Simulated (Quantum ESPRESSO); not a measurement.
Geometry relaxation, with input and output: Ta2C (part 1 of 3)

Ta2C (3 atoms in the cell), computed with Kohn-Sham DFT of a periodic cell, LDA with rVV10, JTH 2.0 LDA, no spin polarisation (Quantum ESPRESSO 7.5).

The structure derives from an entry of the Crystallography Open Database.

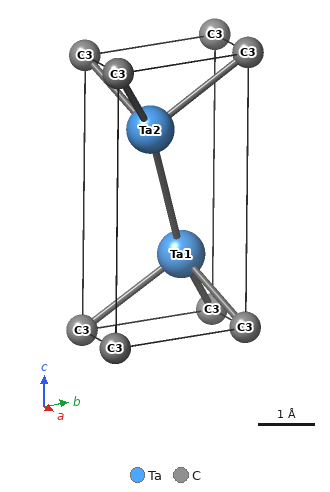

Figure 1. The structure as given in the input (ball-and-stick view of the cell of the calculation, seen slightly off an axis; atoms are numbered from 1 in the order of the input). Near neighbours in the crystal (not all of them lie inside the picture): Ta has 3 C at 2.08 to 2.24 Å and 12 Ta at 2.95 to 3.17 Å; C has 6 Ta at 2.08 to 2.24 Å.

The input
```
&CONTROL
  calculation = 'relax'
  prefix = 'pwscf'
  outdir = './tmp'
  pseudo_dir = './pseudo'
  tprnfor = .true.
  disk_io = 'low'
  nstep = 40
  forc_conv_thr = 0.0004
  etot_conv_thr = 1d-05
/
&SYSTEM
  ibrav = 0
  A = 3.10867033
  nat = 3
  ntyp = 2
  ecutwfc = 36
  ecutrho = 216
  nbnd = 22
  input_dft = 'sla+pw+nogx+nogc+vv10'
  occupations = 'smearing'
  smearing = 'fd'
  degauss = 0.00734986
/
&ELECTRONS
  conv_thr = 6d-10
  electron_maxstep = 120
  mixing_beta = 0.5
/
&IONS
  ion_dynamics = 'bfgs'
/
ATOMIC_SPECIES
Ta   180.9479 Ta.LDA_PW-JTH.UPF
C     12.0110 C.LDA_PW-JTH.UPF
CELL_PARAMETERS alat
   0.9996347313   -0.0045555779    0.0266392866
  -0.5037626103    0.8629155122    0.0121153053
   0.0424252320    0.0467737150    1.5988142879
ATOMIC_POSITIONS alat
Ta     0.0091165867    0.5865620882    0.4158090382
Ta     0.5330567357    0.3207793288    1.2203481299
C      0.4919961566    0.8561521578    0.0401663035
K_POINTS automatic
6 6 3 0 0 0
```

Run on 1 thread of Intel Xeon @ 2.90GHz (Ice Lake), 16 GiB of memory available, shared host.

Run as:
```bash
OMP_NUM_THREADS=1 pw.x -in pw.in > pw.out
```

Log
```
This program is part of the open-source Quantum ESPRESSO suite
     for quantum simulation of materials; please cite
         "P. Giannozzi et al., J. Phys.:Condens. Matter 21 395502 (2009);
         "P. Giannozzi et al., J. Phys.:Condens. Matter 29 465901 (2017);
         "P. Giannozzi et al., J. Chem. Phys. 152 154105 (2020);
          URL
     in publications or presentations arising from this work. More details at

     file Ta.LDA_PW-JTH.UPF: wavefunction(s)  5S 6S 5P 6P 5D 0D renormalized
     file C.LDA_PW-JTH.UPF: wavefunction(s)  0S 2P 0P renormalized

     IMPORTANT: XC functional enforced from input :
     Exchange-correlation= SLA+PW+NOGX+NOGC+VV10
                           (   1   4   0   0  26   0   0)
     Any further DFT definition will be discarded
     Please, verify this is what you really want

     G-vector sticks info
     --------------------
     sticks:   dense  smooth     PW     G-vecs:    dense   smooth      PW
     Sum         511     345    121                14943     8129    1715

     Using Slab Decomposition

     bravais-lattice index     =            0
     lattice parameter (alat)  =       5.8745  a.u.
     unit-cell volume          =     278.4101 (a.u.)^3
     number of atoms/cell      =            3
     number of atomic types    =            2
     number of electrons       =        30.00
     number of Kohn-Sham states=           22
     kinetic-energy cutoff     =      36.0000  Ry
     charge density cutoff     =     216.0000  Ry
     scf convergence threshold =      6.0E-10
     mixing beta               =       0.5000
     number of iterations used =            8  plain     mixing
     energy convergence thresh.=      1.0E-05
     force convergence thresh. =      4.0E-04
     Exchange-correlation= SLA+PW+NOGX+NOGC+VV10
                           (   1   4   0   0  26   0   0)
     nstep                     =           40

     celldm(1)=   5.874536  celldm(2)=   0.000000  celldm(3)=   0.000000
     celldm(4)=   0.000000  celldm(5)=   0.000000  celldm(6)=   0.000000

     crystal axes: (cart. coord. in units of alat)
               a(1) = (   0.999635  -0.004556   0.026639 )
               a(2) = (  -0.503763   0.862916   0.012115 )
               a(3) = (   0.042425   0.046774   1.598814 )

     reciprocal axes: (cart. coord. in units 2 pi/alat)
               b(1) = (  1.004208  0.586863 -0.043816 )
               b(2) = (  0.006211  1.162968 -0.034188 )
               b(3) = ( -0.016779 -0.018591  0.626453 )

     PseudoPot. # 1 for Ta read from file:
     Ta.LDA_PW-JTH.UPF
     Pseudo is Projector augmented-wave + core cor, Zval = 13.0
     Generated using ATOMPAW code
     Shape of augmentation charge: SINC**2
     Using radial grid of 1120 points,  6 beta functions with:
                l(1) =   0
                l(2) =   0
                l(3) =   1
                l(4) =   1
                l(5) =   2
                l(6) =   2
     Q(r) pseudized with 0 coefficients

     PseudoPot. # 2 for C  read from file:
     C.LDA_PW-JTH.UPF
     Pseudo is Projector augmented-wave + core cor, Zval =  4.0
     Generated using ATOMPAW code
     Shape of augmentation charge: SINC**2
     Using radial grid of  920 points,  4 beta functions with:
                l(1) =   0
                l(2) =   0
                l(3) =   1
                l(4) =   1
     Q(r) pseudized with 0 coefficients

     atomic species   valence    mass     pseudopotential
     Ta               13.00   180.94790     Ta( 1.00)
     C                 4.00    12.01100     C ( 1.00)

     No symmetry found

   Cartesian axes

     site n.     atom                  positions (alat units)
         1        Ta     tau(   1) = (   0.0091166   0.5865621   0.4158090  )
         2        Ta     tau(   2) = (   0.5330567   0.3207793   1.2203481  )
         3        C      tau(   3) = (   0.4919962   0.8561522   0.0401663  )

     number of k points=    56  Fermi-Dirac smearing, width (Ry)=  0.0073
                       cart. coord. in units 2pi/alat
        k(    1) = (   0.0000000   0.0000000   0.0000000), wk =   0.0185185
        k(    2) = (  -0.0055930  -0.0061970   0.2088175), wk =   0.0370370
        k(    3) = (   0.0010352   0.1938280  -0.0056980), wk =   0.0370370
        k(    4) = (  -0.0045579   0.1876310   0.2031196), wk =   0.0370370
        k(    5) = (   0.0066282   0.2000249  -0.2145155), wk =   0.0370370
        k(    6) = (   0.0020703   0.3876560  -0.0113959), wk =   0.0370370
        k(    7) = (  -0.0035227   0.3814590   0.1974216), wk =   0.0370370
        k(    8) = (   0.0076634   0.3938529  -0.2202135), wk =   0.0370370
        k(    9) = (  -0.0031055  -0.5814840   0.0170939), wk =   0.0185185
        k(   10) = (  -0.0086985  -0.5876809   0.2259114), wk =   0.0370370
        k(   11) = (   0.1673679   0.0978105  -0.0073027), wk =   0.0370370
        k(   12) = (   0.1617749   0.0916135   0.2015149), wk =   0.0370370
        k(   13) = (   0.1729609   0.1040074  -0.2161202), wk =   0.0370370
        k(   14) = (   0.1684031   0.2916385  -0.0130006), wk =   0.0370370
        k(   15) = (   0.1628101   0.2854415   0.1958169), wk =   0.0370370
        k(   16) = (   0.1739961   0.2978354  -0.2218181), wk =   0.0370370
        k(   17) = (   0.1694383   0.4854664  -0.0186986), wk =   0.0370370
        k(   18) = (   0.1638452   0.4792695   0.1901190), wk =   0.0370370
        k(   19) = (   0.1750313   0.4916634  -0.2275161), wk =   0.0370370
        k(   20) = (   0.1642624  -0.4836735   0.0097912), wk =   0.0370370
        k(   21) = (   0.1586694  -0.4898704   0.2186088), wk =   0.0370370
        k(   22) = (   0.1698554  -0.4774765  -0.1990263), wk =   0.0370370
        k(   23) = (   0.1652976  -0.2898455   0.0040933), wk =   0.0370370
        k(   24) = (   0.1597046  -0.2960425   0.2129108), wk =   0.0370370
        k(   25) = (   0.1708906  -0.2836486  -0.2047243), wk =   0.0370370
        k(   26) = (   0.1663328  -0.0960175  -0.0016047), wk =   0.0370370
        k(   27) = (   0.1607397  -0.1022145   0.2072128), wk =   0.0370370
        k(   28) = (   0.1719258  -0.0898206  -0.2104222), wk =   0.0370370
        k(   29) = (   0.3347358   0.1956209  -0.0146053), wk =   0.0370370
        k(   30) = (   0.3291428   0.1894240   0.1942122), wk =   0.0370370
        k(   31) = (   0.3403289   0.2018179  -0.2234228), wk =   0.0370370
        k(   32) = (   0.3357710   0.3894489  -0.0203033), wk =   0.0370370
        k(   33) = (   0.3301780   0.3832520   0.1885143), wk =   0.0370370
        k(   34) = (   0.3413640   0.3956459  -0.2291208), wk =   0.0370370
        k(   35) = (   0.3368062   0.5832769  -0.0260012), wk =   0.0370370
        k(   36) = (   0.3312132   0.5770800   0.1828163), wk =   0.0370370
        k(   37) = (   0.3423992   0.5894739  -0.2348188), wk =   0.0370370
        k(   38) = (   0.3316303  -0.3858630   0.0024886), wk =   0.0370370
        k(   39) = (   0.3260373  -0.3920600   0.2113061), wk =   0.0370370
        k(   40) = (   0.3372234  -0.3796661  -0.2063290), wk =   0.0370370
        k(   41) = (   0.3326655  -0.1920350  -0.0032094), wk =   0.0370370
        k(   42) = (   0.3270725  -0.1982320   0.2056082), wk =   0.0370370
        k(   43) = (   0.3382585  -0.1858381  -0.2120269), wk =   0.0370370
        k(   44) = (   0.3337007   0.0017930  -0.0089073), wk =   0.0370370
        k(   45) = (   0.3281077  -0.0044040   0.1999102), wk =   0.0370370
        k(   46) = (   0.3392937   0.0079899  -0.2177249), wk =   0.0370370
        k(   47) = (  -0.5021038  -0.2934314   0.0219080), wk =   0.0185185
        k(   48) = (  -0.5076968  -0.2996284   0.2307255), wk =   0.0370370
        k(   49) = (  -0.5010686  -0.0996034   0.0162100), wk =   0.0370370
        k(   50) = (  -0.5066616  -0.1058004   0.2250275), wk =   0.0370370
        k(   51) = (  -0.4954756  -0.0934065  -0.1926075), wk =   0.0370370
        k(   52) = (  -0.5000334   0.0942246   0.0105120), wk =   0.0370370
        k(   53) = (  -0.5056265   0.0880276   0.2193296), wk =   0.0370370
        k(   54) = (  -0.4944404   0.1004215  -0.1983055), wk =   0.0370370
        k(   55) = (  -0.5052093  -0.8749154   0.0390018), wk =   0.0185185
        k(   56) = (  -0.5108023  -0.8811123   0.2478194), wk =   0.0370370

     Dense  grid:    14943 G-vectors     FFT dimensions: (  27,  27,  45)

     Smooth grid:     8129 G-vectors     FFT dimensions: (  24,  24,  36)

     Check: negative core charge=   -0.000018

     Initial potential from superposition of free atoms

     starting charge      29.9986, renormalised to      30.0000

Carrying out rVV10 run using the following parameters:
Nqs =      20    Nr_points =    1024   r_max =   100.000
b_value =  6.30000    beta =  0.00901
     q_mesh =  0.00010000  0.00030000  0.00058939  0.00100810
               0.00161396  0.00249058  0.00375900  0.00559430
               0.00824984  0.01209221  0.01765183  0.02569619
               0.03733578  0.05417739  0.07854596  0.11380545
               0.16482331  0.23864234  0.34545298  0.50000000

Gradients computed in Reciprocal space

     Starting wfcs are   44 randomized atomic wfcs

     Self-consistent Calculation

     iteration #  1     ecut=    36.00 Ry     beta= 0.50
     Davidson diagonalization with overlap
     ethr =  1.00E-02,  avg # of iterations =  2.0

     total energy              =   -1435.05068892 Ry
     estimated scf accuracy    <       0.68749299 Ry

     iteration #  2     ecut=    36.00 Ry     beta= 0.50
     Davidson diagonalization with overlap
     ethr =  2.29E-03,  avg # of iterations =  2.2

     total energy              =   -1435.22514994 Ry
     estimated scf accuracy    <       0.53275333 Ry

     iteration #  3     ecut=    36.00 Ry     beta= 0.50
     Davidson diagonalization with overlap
     ethr =  1.78E-03,  avg # of iterations =  2.0

     total energy              =   -1435.32120694 Ry
     estimated scf accuracy    <       0.00742503 Ry

     iteration #  4     ecut=    36.00 Ry     beta= 0.50
     Davidson diagonalization with overlap
     ethr =  2.48E-05,  avg # of iterations =  4.4

     total energy              =   -1435.32316675 Ry
     estimated scf accuracy    <       0.00154760 Ry

     iteration #  5     ecut=    36.00 Ry     beta= 0.50
     Davidson diagonalization with overlap
     ethr =  5.16E-06,  avg # of iterations =  3.1

     total energy              =   -1435.32333901 Ry
     estimated scf accuracy    <       0.00066798 Ry

     iteration #  6     ecut=    36.00 Ry     beta= 0.50
     Davidson diagonalization with overlap
     ethr =  2.23E-06,  avg # of iterations =  1.7

     total energy              =   -1435.32342866 Ry
     estimated scf accuracy    <       0.00008427 Ry

     iteration #  7     ecut=    36.00 Ry     beta= 0.50
     Davidson diagonalization with overlap
     ethr =  2.81E-07,  avg # of iterations =  2.0

     total energy              =   -1435.32344695 Ry
     estimated scf accuracy    <       0.00001057 Ry

     iteration #  8     ecut=    36.00 Ry     beta= 0.50
     Davidson diagonalization with overlap
     ethr =  3.52E-08,  avg # of iterations =  2.0

     total energy              =   -1435.32344920 Ry
     estimated scf accuracy    <       0.00000009 Ry

     iteration #  9     ecut=    36.00 Ry     beta= 0.50
     Davidson diagonalization with overlap
     ethr =  3.04E-10,  avg # of iterations =  3.7

     total energy              =   -1435.32344926 Ry
     estimated scf accuracy    <       0.00000004 Ry

     iteration # 10     ecut=    36.00 Ry     beta= 0.50
     Davidson diagonalization with overlap
     ethr =  1.34E-10,  avg # of iterations =  2.0

     total energy              =   -1435.32344927 Ry
     estimated scf accuracy    <          8.6E-10 Ry

[... 68 further cycles ...]
     iteration #  8     ecut=    36.00 Ry     beta= 0.50
     Davidson diagonalization with overlap
     ethr =  5.03E-13,  avg # of iterations =  2.9

     total energy              =   -1435.32784961 Ry
     estimated scf accuracy    <          1.4E-11 Ry

     iteration #  9     ecut=    36.00 Ry     beta= 0.50
     Davidson diagonalization with overlap
     ethr =  1.00E-13,  avg # of iterations =  1.1

     End of self-consistent calculation

          k = 0.0000 0.0000 0.0000 (  1029 PWs)   bands (ev):

   -49.9017 -49.8305 -16.8922 -16.1816 -16.1564 -16.1005 -16.0620 -15.9441
     5.0006  11.0176  14.2070  14.3337  14.9108  17.5541  18.2580  18.3375
    19.0024  19.3920  20.1494  20.3469  20.8964  25.4220

          k =-0.0056-0.0062 0.2088 (  1027 PWs)   bands (ev):

   -49.8841 -49.8484 -16.6752 -16.2251 -16.1668 -16.1341 -16.1074 -16.0526
     5.3645  10.4277  14.0593  14.1447  15.5328  16.8758  17.6713  17.8556
    19.8962  20.0232  21.0005  21.3922  21.9108  23.5804

          k = 0.0010 0.1938-0.0057 (  1019 PWs)   bands (ev):

   -49.8887 -49.8245 -16.8263 -16.3312 -16.2397 -16.2214 -16.0873 -15.9710
     5.5002  11.7148  12.8184  14.2402  15.4592  16.7570  17.7842  18.4772
    18.9410  19.2489  20.9446  21.4676  22.6845  25.1522

          k =-0.0046 0.1876 0.2031 (  1028 PWs)   bands (ev):

   -49.8760 -49.8374 -16.6979 -16.3371 -16.2677 -16.1814 -16.1365 -16.0708
     5.7060  11.2658  13.2762  14.3072  15.2190  16.8607  16.9927  18.1875
    19.5381  20.0606  20.8280  21.3462  23.4332  23.9995

          k = 0.0066 0.2000-0.2145 (  1022 PWs)   bands (ev):

   -49.8697 -49.8437 -16.6129 -16.3660 -16.2864 -16.1981 -16.1517 -16.0812
     5.7849  11.1074  13.2193  14.0669  15.6826  16.3377  17.4069  18.5393
    19.0146  19.9290  21.3496  21.7695  23.1871  24.3336

          k = 0.0021 0.3877-0.0114 (  1008 PWs)   bands (ev):

   -49.8612 -49.8139 -16.7083 -16.6270 -16.5033 -16.3159 -16.1453 -16.0319
     6.4280  11.3745  13.1399  13.9915  14.7235  15.9057  17.6922  19.5662
    20.3942  21.1819  21.8185  22.4972  24.4526  24.5825

          k =-0.0035 0.3815 0.1974 (  1015 PWs)   bands (ev):

   -49.8543 -49.8209 -16.7800 -16.6149 -16.4028 -16.2615 -16.1859 -16.0880
     6.3547  11.9486  13.0819  14.3312  14.7830  15.8240  17.3207  19.0074
    19.4203  20.8246  21.1671  22.1320  23.6531  26.4087

          k = 0.0077 0.3939-0.2202 (  1018 PWs)   bands (ev):

   -49.8463 -49.8288 -16.7114 -16.6405 -16.3818 -16.2792 -16.1927 -16.1321
     6.5086  11.2810  13.1881  14.0863  15.0271  15.8514  17.7608  19.7340
    20.1684  20.8795  21.1048  21.4953  24.0035  25.4058

          k =-0.0031-0.5815 0.0171 (  1010 PWs)   bands (ev):

   -49.8459 -49.8101 -16.8244 -16.6632 -16.5451 -16.3560 -16.1847 -16.0740
     6.8140  11.0082  13.4726  13.8157  14.1380  16.0433  18.2531  20.9845
    21.6164  22.4103  22.8675  22.8973  23.4735  23.6778

          k =-0.0087-0.5877 0.2259 (  1012 PWs)   bands (ev):

   -49.8394 -49.8166 -16.8659 -16.7555 -16.3792 -16.3077 -16.2118 -16.1249
     6.7220  11.1894  13.2775  14.1236  14.9391  16.3258  17.5454  19.5609
    20.1329  22.0891  22.6571  22.8775  22.9094  25.4255

          k = 0.1674 0.0978-0.0073 (  1020 PWs)   bands (ev):

   -49.8876 -49.8258 -16.8099 -16.3190 -16.2361 -16.2094 -16.1091 -15.9963
     5.5166  11.7822  12.6984  14.3764  15.4845  16.8512  17.6121  18.5306
    18.7062  19.0593  20.9215  21.4812  23.1768  25.4169

          k = 0.1618 0.0916 0.2015 (  1019 PWs)   bands (ev):

   -49.8773 -49.8361 -16.7150 -16.3506 -16.2342 -16.2004 -16.1474 -16.0423
     5.7169  11.1724  13.1874  14.1878  15.7597  16.4343  16.8610  18.5408
    20.0298  20.2875  20.8128  21.3067  22.7748  24.1723

          k = 0.1730 0.1040-0.2161 (  1029 PWs)   bands (ev):

   -49.8671 -49.8464 -16.6025 -16.3660 -16.2368 -16.2172 -16.1486 -16.1266
     5.7620  11.2032  13.2424  14.3461  15.4552  16.4838  17.0398  18.0705
    19.3737  19.6200  21.2654  22.0144  23.3205  24.6517

          k = 0.1684 0.2916-0.0130 (  1018 PWs)   bands (ev):

   -49.8661 -49.8181 -16.6887 -16.5037 -16.4897 -16.2769 -16.1757 -16.0482
     6.2343  11.8671  12.8780  13.9334  15.3532  15.7514  17.0650  19.0579
    19.4834  20.8907  21.4807  22.7742  23.9527  25.2029

          k = 0.1628 0.2854 0.1958 (  1015 PWs)   bands (ev):

   -49.8615 -49.8228 -16.7378 -16.5409 -16.3781 -16.2802 -16.2128 -16.0321
     6.2507  12.1065  12.7343  13.7060  15.8297  15.9701  17.0566  18.3899
    19.6409  20.3347  21.4762  22.3456  23.5701  24.9914

          k = 0.1740 0.2978-0.2218 (  1018 PWs)   bands (ev):

   -49.8472 -49.8371 -16.6350 -16.5675 -16.3308 -16.2720 -16.2067 -16.1781
     6.3047  12.1755  12.6431  13.7338  15.7176  15.9399  17.3219  17.6925
    19.8495  20.9431  21.4574  22.4557  23.3256  25.0515

          k = 0.1694 0.4855-0.0187 (  1005 PWs)   bands (ev):

   -49.8437 -49.8124 -16.7462 -16.6056 -16.5340 -16.3969 -16.2563 -16.1208
     6.8153  11.5505  13.3878  13.6260  14.9244  15.7689  17.1853  20.0217
    21.0339  21.6029  22.5063  23.2236  23.6702  24.6612

          k = 0.1638 0.4793 0.1901 (  1014 PWs)   bands (ev):

   -49.8426 -49.8134 -16.8050 -16.6833 -16.4883 -16.3493 -16.2771 -16.0496
     6.7599  11.8207  13.1230  13.5052  15.5102  16.2522  17.2520  18.4794
    20.1020  21.6077  22.5214  23.1724  23.4817  25.7521

          k = 0.1750 0.4917-0.2275 (  1010 PWs)   bands (ev):

   -49.8340 -49.8221 -16.7755 -16.7166 -16.4351 -16.3092 -16.2479 -16.1725
     6.8012  11.5815  13.1954  13.6092  15.4797  16.1879  17.2471  19.6930
    19.8439  21.0779  22.3982  23.0933  24.0590  24.7600

          k = 0.1643-0.4837 0.0098 (  1012 PWs)   bands (ev):

   -49.8456 -49.8114 -16.7557 -16.6127 -16.5125 -16.4077 -16.2462 -16.1123
     6.7994  11.5551  13.3792  13.6761  14.8242  15.7665  17.1978  20.5373
    20.7508  21.6901  22.5156  23.0611  23.6135  24.2904

          k = 0.1587-0.4899 0.2186 (  1015 PWs)   bands (ev):
```

The Quantum ESPRESSO run behind this (3 atoms in its input) took 2.8 min (wall time) on one thread of Intel Xeon Platinum 8375C (Ice Lake). The machine was shared with other jobs.
